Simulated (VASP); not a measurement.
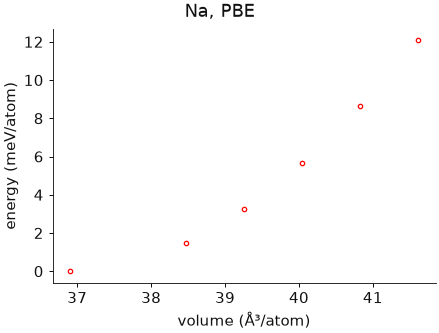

The figure shows the energy against volume for Na, space group Im-3m (No. 229).

The given structure:
```
CELL_PARAMETERS angstrom
3.70832 0.00000 0.00000
-1.23611 3.49624 0.00000
-1.23611 -1.74812 3.02783
ATOMIC_POSITIONS crystal
Na 0.00000 0.00000 0.00000
```

Computed with VASP 6.6.1: plane-wave DFT, no spin polarisation; energies at scaled volumes of the given cell, shape and fractions fixed, counted from the fit's minimum, third-order Birch-Murnaghan fit. Level: PBE.

k mesh 9×9×9; occupations Methfessel–Paxton; smearing width 0.1 eV; potentials VASP PAW PBE potentials, recommended; wave cutoff 520 eV.

The point at volume 37.69 Å³/atom is left out of the plot. What does the calculation give there?

| volume (Å³/atom) | energy (meV/atom) |
| --- | --- |
| 37.69 | 0.37 |

Keep in mind: the fit and the printed pressures don't fully agree, or the minimum lies near the end of the range.

Timing: the PBE equation of state behind this took 44 s (wall time) on one MPI rank of AMD EPYC 7R13 (Zen 3). The host was shared, so the time is rough.
